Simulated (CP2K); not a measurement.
**A series of single points on V**

System: V (Im-3m, 1 atom in the cell).
Method: Kohn-Sham DFT of a periodic cell, PBE, GTH-PBE with UZH-TZVP basis, spin-polarised (CP2K 2026.2).

The 6 runs differ only in the geometry, by an even scaling of the cell at fixed fractional positions. The structure derives from an entry of the Crystallography Open Database.

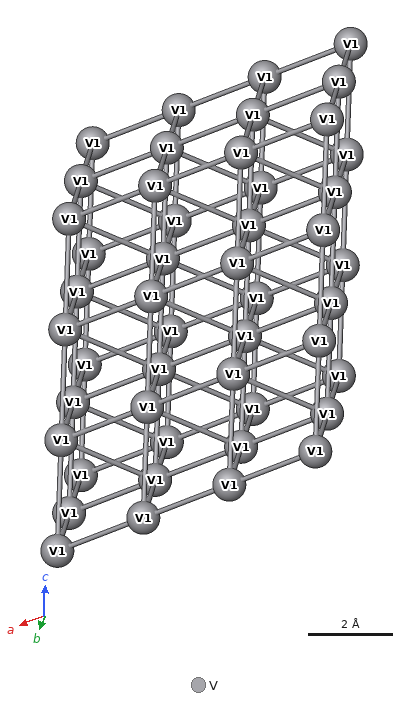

Figure 1. The structure of run 4 (ball-and-stick view of the cell of the calculation, repeated 3 × 2 × 3, seen at an oblique angle; atoms are numbered from 1 in the order of the input).

**Input of run 4**
```
&GLOBAL
  PROJECT v_eos
  RUN_TYPE ENERGY_FORCE
  PRINT_LEVEL LOW
&END GLOBAL
&FORCE_EVAL
  METHOD QS
  STRESS_TENSOR ANALYTICAL
  &DFT
    BASIS_SET_FILE_NAME BASIS_MOLOPT_UZH
    POTENTIAL_FILE_NAME POTENTIAL_UZH
    UKS T
    MULTIPLICITY 4
    WFN_RESTART_FILE_NAME previous-RESTART.kp
    &MGRID
      CUTOFF 450
      REL_CUTOFF 60
      NGRIDS 4
    &END MGRID
    &QS
      METHOD GPW
      EPS_DEFAULT 1.0E-10
    &END QS
    &KPOINTS
      SCHEME MONKHORST-PACK 12 12 12
      GAMMA_CENTERED T
      SYMMETRY T
      SYMMETRY_BACKEND SPGLIB
    &END KPOINTS
    &SCF
      SCF_GUESS RESTART
      EPS_SCF 1.0E-6
      MAX_SCF 150
      ADDED_MOS 11 14
      CHOLESKY OFF
      EPS_EIGVAL 1.0E-7
      &DIAGONALIZATION ON
        ALGORITHM STANDARD
      &END DIAGONALIZATION
      &MIXING ON
        METHOD BROYDEN_MIXING
        ALPHA 0.2
        BETA 1.5
        NBUFFER 10
      &END MIXING
      &SMEAR ON
        METHOD FERMI_DIRAC
        ELECTRONIC_TEMPERATURE [K] 580.226
      &END SMEAR
    &END SCF
    &XC
      &XC_FUNCTIONAL PBE
      &END XC_FUNCTIONAL
    &END XC
    &PRINT
      &KPOINTS ON
      &END KPOINTS
      &MULLIKEN ON
      &END MULLIKEN
      &MO ON
        ENERGIES T
        OCCUPATION_NUMBERS T
        &EACH
          QS_SCF 0
        &END EACH
        ADD_LAST NUMERIC
      &END MO
    &END PRINT
  &END DFT
  &SUBSYS
    &CELL
      A 2.6403020515 0.0000000000 0.0000000000
      B -0.8801006838 2.4893006468 0.0000000000
      C -0.8801006838 -1.2446503233 2.1557975978
      PERIODIC XYZ
    &END CELL
    &COORD
      V   0.0000000000 0.0000000000 0.0000000000
    &END COORD
    &KIND V
      BASIS_SET TZVP-MOLOPT-PBE-GTH-q13
      POTENTIAL GTH-PBE-q13
      MAGNETIZATION 2.0
    &END KIND
    &PRINT
      &ATOMIC_COORDINATES ON
      &END ATOMIC_COORDINATES
      &CELL ON
      &END CELL
      &SYMMETRY ON
      &END SYMMETRY
    &END PRINT
  &END SUBSYS
  &PRINT
    &FORCES ON
    &END FORCES
    &STRESS_TENSOR ON
    &END STRESS_TENSOR
  &END PRINT
&END FORCE_EVAL
```

Command:
```bash
OMP_NUM_THREADS=1 cp2k.psmp -i v_eos.inp -o v_eos.out
```

Run 5 differs from it as follows:
```diff
-      A 2.6403020515 0.0000000000 0.0000000000
-      B -0.8801006838 2.4893006468 0.0000000000
-      C -0.8801006838 -1.2446503233 2.1557975978
+      A 2.6574473505 0.0000000000 0.0000000000
+      B -0.8858157835 2.5054653896 0.0000000000
+      C -0.8858157835 -1.2527326948 2.1697966757
```

**Results, with one run withheld**

```tsv
run	volume per atom (Å³)	free energy per atom, from the lowest run given (meV)	pressure (GPa)
1	13.058	8.76	6.53
2	13.336	1.01	2.47
3	13.613	0.00	−1.24
4	14.169	15.85	−7.70
5	14.447	?	?
6	14.725	52.08	−13.02
```

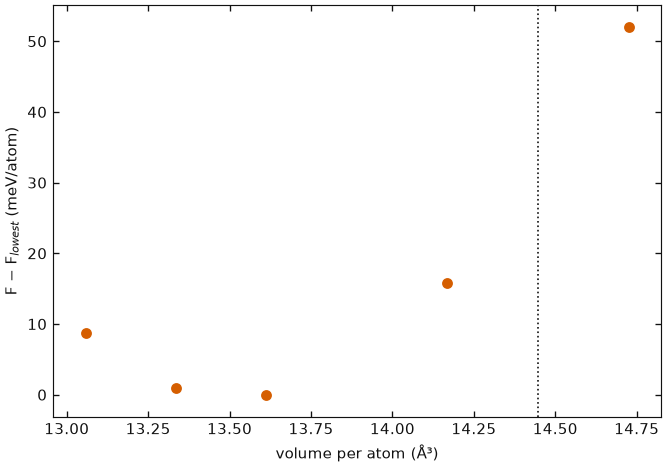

Figure 2. Free energy per atom of the runs given; the dotted line marks run 5.

Fit the runs given and predict run 5.

A cubic polynomial in V^(−2/3) (the Birch–Murnaghan form), fitted to the 5 runs given, misses them by under 0.01 meV per atom. With x = V^(−2/3) − 0.17416 Å⁻², it reads F = 1.9609 − 2255.8 x + 5.4705e+05 x² − 5.6918e+05 x³ (meV per atom). At run 5 it gives 31.65 meV per atom, and the run itself gives 31.66. The slope of the fit gives a pressure −dF/dV of −10.48 GPa there, and the run prints −10.49 GPa. The fit has its minimum at 13.517 Å³ per atom, where V d²F/dV² gives 178 GPa: the bulk modulus at this level, since symmetry fixes the shape and the positions.

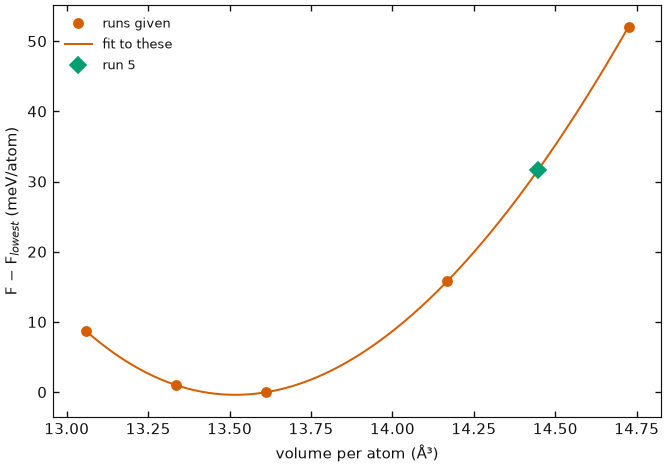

Figure 3. The fit and the withheld run.

**Some lines of the output (run 5)**
```
[...]
 CELL| Volume [angstrom^3]:                                            14.446815
 CELL_REF| Volume [angstrom^3]:                                        14.446815
                        Smear method:                                FERMI_DIRAC
  Step     Update method      Time    Convergence         Total energy    Change
  Fermi energy:                                                 0.44629117096551
  Total energy:                                               -71.30341858825308
  Total energy (extrapolated to T->0):                        -71.30307378874939
 MO| E(Fermi):            0.446291 a.u.         12.144200 eV
 MO| Band gap:            0.000000 a.u.          0.000000 eV
 MO| Band gap:            0.046375 a.u.          1.261935 eV
 MO| Band gap:            0.051847 a.u.          1.410822 eV
 MO| Band gap:            0.053028 a.u.          1.442971 eV
 MO| Band gap:            0.000112 a.u.          0.003041 eV
 MO| Band gap:            0.000921 a.u.          0.025063 eV
```

Cost: 6 timed runs behind this (PBE single point) took 2.8 to 3.7 min of wall time each (median 3.3 min), on one thread of Arm Neoverse V1. The hosts were shared with other jobs.
